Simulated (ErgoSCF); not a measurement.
# C5H5N (pyridine): B3LYP/6-31G(d) (spherical functions)

Aim: the energy change on altering one bond length of C5H5N (pyridine) at B3LYP/6-31G* (spherical functions), from 2 runs. 

Program for the calculation: ErgoSCF 3.8.

4 further runs of the same task are left out: 4 set aside as unsound or not needed. Runs told in other sessions of the task aren't counted.

**Measured values to compare with.**

From NIST CCCBDB, for the gas: dipole moment 2.19 D.

The runs below are set against these values where they give the same quantity.

**1. The molecule**

C5H5N has 11 atoms, charge 0, and is taken as a singlet. SMILES: `c1ccncc1`. Geometry: relaxed at PBE0-D4/def2-TZVP.

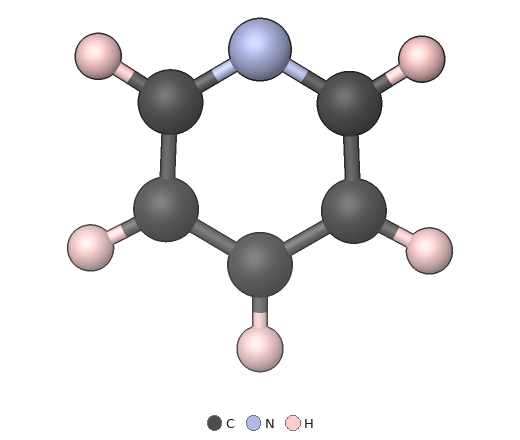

The structure, seen from a chosen angle (carbon dark grey, nitrogen light blue, hydrogen pink).

**2. A single-point energy at B3LYP/6-31G(d) (spherical functions)**

geom.xyz reads:

```xyz
11

C     -0.667720    -0.765770    -0.614490
C     -0.421430    -0.964970     0.733820
C      0.365230    -0.040170     1.405070
N      0.898380     1.030300     0.826760
C      0.654450     1.209600    -0.466670
C     -0.117950     0.346400    -1.230180
H     -1.277400    -1.465020    -1.175580
H     -0.829020    -1.819610     1.260330
H      0.577170    -0.167840     2.463300
H      1.099920     2.091180    -0.919930
H     -0.281610     0.545900    -2.282410
```

ergo.in reads:

```
set_nthreads(1)
molecule "geom.xyz"
scf.convergence_threshold = 1e-06
scf.output_mulliken_pop = 1
tmpdir = "."
basis = "6-31G*"
XC.angint = 41
XC.sparse_mode = 0
XC.radint = 1e-11
scf.use_diagonalization = 1
scf.max_number_of_iterations = 120
run "B3LYP-G"
```

The basis set 6-31G* is read from a file made from the Basis Set Exchange's data (not shown).

Command:

```sh
$ ergo < ergo.in
```

The log of the run:

```text
[...]
INDF Weighted mixed functional:
[...]
INSC Energy   1 =       -106.43758535317
[...]
INDE E_LUMO =         -0.01999495546
[...]
INSC Energy  27 =       -248.27905947657  ( diff     -0.000000000008015 )
[...]
RESC CONVERGED after  27 iterations.
RESC FINAL ENERGY:       -248.27905947657
[...]
INSC SCF: dipole_moment_x [atomic units] =      -0.47954326
INSC SCF: dipole_moment_y [atomic units] =      -0.54997259
INSC SCF: dipole_moment_z [atomic units] =      -0.44131962
[...]
```

Run time: 3.1 min. Hardware: 1 thread of Arm Neoverse N1, shared host; peak memory 0.26 GiB.

**3. The distorted shape, same level**

ergo.in reads:

```
# single point, C5H5N
set_nthreads(1)
molecule_inline Angstrom
C       -0.463924      -0.338448      -0.877746
C       -0.217634      -0.537648       0.470564
C        0.569026       0.387152       1.141814
N        1.102176       1.457622       0.563504
C        0.858246       1.636922      -0.729926
C        0.085846       0.773722      -1.493436
H       -1.073604      -1.037698      -1.438836
H       -0.829020      -1.819610       1.260330
H        0.780966       0.259482       2.200044
H        1.303716       2.518502      -1.183186
H       -0.077814       0.973222      -2.545666
EOF
XC.radint = 1e-11
basis = "6-31G*"
tmpdir = "."
spin_polarization = 0
XC.angint = 41
scf.use_diagonalization = 1
XC.sparse_mode = 0
scf.output_mulliken_pop = 1
scf.max_number_of_iterations = 120
scf.convergence_threshold = 1e-06
run "B3LYP-G"
```

The basis set 6-31G* is read from a file made from the Basis Set Exchange's data (not shown).

Command:

```sh
$ ergo < ergo.in
```

The log of the run:

```text
[...]
INDF Weighted mixed functional:
[...]
INSC Energy   1 =       -106.28357295126
[...]
INDE E_LUMO =         -0.02518203859
[...]
INSC Energy  20 =       -248.20214437584  ( diff     -0.000000000103284 )
[...]
RESC CONVERGED after  20 iterations.
RESC FINAL ENERGY:       -248.20214437584
[...]
INSC SCF: dipole_moment_x [atomic units] =      -0.38845804
INSC SCF: dipole_moment_y [atomic units] =      -0.35518667
INSC SCF: dipole_moment_z [atomic units] =      -0.56783535
[...]
```

It took 2.3 min on 1 thread of Arm Neoverse N1, shared host; peak memory 0.49 GiB.

**4. Summary of results**

Level: B3LYP/6-31G* (spherical functions).

```
                                                         quantity          value
                                        first shape: total energy  -248.27906 Eh
                                       first shape: dipole moment         2.17 D
                                    distorted shape: total energy  -248.20214 Eh
                                   distorted shape: dipole moment         1.97 D
energy change with the C2–H8 bond stretched from 1.083 to 1.625 Å       2.093 eV
```

One bond (distorted shape) is far stretched, which a spin-restricted single reference describes badly; a broken-symmetry solution may lie lower. With the C2–H8 bond stretched from 1.083 to 1.625 Å the energy rises by 2.09 eV (48 kcal/mol). The first shape isn't relaxed at this level, so the change isn't measured from a minimum. A restricted reference can't describe the breaking bond well at this length. Mulliken charges (first shape) run from -0.34 on N4 to +0.14 on H7; they depend strongly on the basis. Experiment gives 2.19 D for the dipole moment (NIST CCCBDB), so the computed value is 0.02 D (1.0 %) too low.
